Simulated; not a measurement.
# Li2MnO2: what the fields show

The calculation's input:

```
crystal:
  lattice:
    - [3.195, 0.0, 0.0]
    - [-1.5975, 2.7669511651, 0.0]
    - [0.0, 0.0, 5.303]
  atoms:
    - { symbol: Mn, position: [0.0, 0.0, 0.0], spin: 5.5 }
    - { symbol: O, position: [0.6666666667, 0.3333333333, 0.751] }
    - { symbol: O, position: [0.3333333333, 0.6666666667, 0.249] }
    - { symbol: Li, position: [0.3333333333, 0.6666666667, 0.609] }
    - { symbol: Li, position: [0.6666666667, 0.3333333333, 0.391] }
hamiltonian:
  xc: pbe
  pseudopotentials: { kind: paw }
magnetization:
  spin_polarized: true
kpoints:
  mp_grid: { grid: [10, 10, 5] }
scf:
  occupations: { method: fermi_dirac, width: 0.05 }
output:
  forces: true
  stress: true
  eigenvalues: true
  write_density: true
  write_potential: true
  elf: true
  volumetric_format: npy
```

Command:

```sh
dft run input.yaml --threads 2 --pin off --max-ram 5120MiB --backend cpu --events-out ev --progress --plain --runs-dir out
```

Below, planes, directions and counts refer to the conventional cell (a = 3.20 Å, b = 3.20 Å, c = 5.30 Å, α = 90.00°, β = 90.00°, γ = 120.00°).

Space group P-3m1; not relaxed (largest force 0.9 eV/Å); spin-polarised.

Method: the program Kohn-Sham DFT of a periodic cell, PBE, built-in PAW.

Core electrons are frozen (PAW), and the valence fields are smoothed inside the atomic spheres.

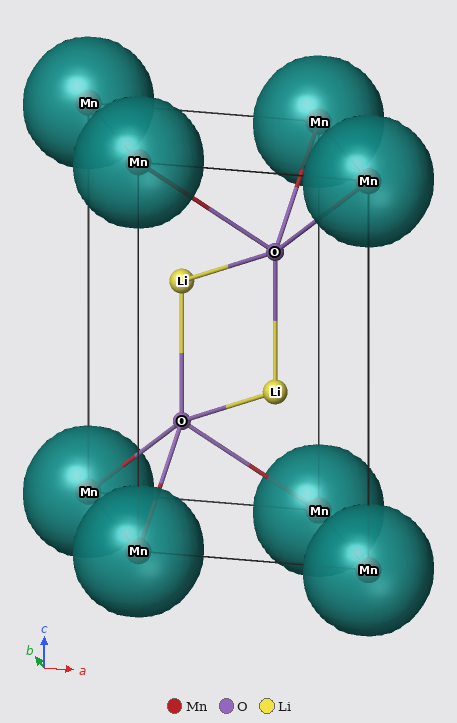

Figure 1. Isosurfaces of the magnetisation density (up minus down) at +0.3 (teal) and −0.3 e/Å³ (pink), seen slightly off an axis. Sticks mark near contacts.

Question: Describe the spin distribution.

Answer: The spin density sits on Mn: +4.2 μB in one cell of 5 atoms, with smaller moments on O (up to +0.13 μB): parallel moments, as they must be, since the calculation's own cell holds one magnetic site. The cell of the calculation (5 atoms) carries 5.0 μB of net spin moment. Only one sign reaches the isovalue.

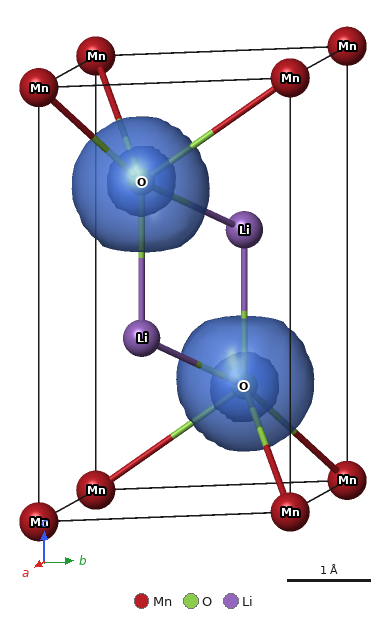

Figure 2. Isosurface of the ELF at 0.75 (blue), seen slightly off an axis. Core shells and regions of very low density are left out. Sticks mark near contacts.

Question: What do the ELF domains correspond to?

Answer: The ELF exceeds this value in two regions wrapped around O (the valence shell of each), counted in one cell of 5 atoms. Regions shared between cells count once. Profiles from the grid: Li–O (1.91 Å): the ELF peaks at about 0.85 in the valence shell of O, 0.7 Å from its nucleus, and falls to about 0 next to Li: an ionic contact with no shared pair. Mn–O (2.27 Å): the ELF peaks at about 0.80 in the valence shell of O, 0.6 Å from its nucleus, and is about 0.15 at the midpoint (no shared electron pair shows on this line).

Question: Does the calculation give a band gap?

Answer: It is gapped, with a Kohn–Sham gap of 1.2 eV on the k-point mesh (the band edges may lie off the mesh, which would make the gap smaller).

Run time: the PBE single point behind this (5 atoms in its input) took 7.8 s on 2 threads of Intel Xeon at 2.7 GHz, with a peak memory of 0.45 GiB. The host was shared, and the program was a development build.
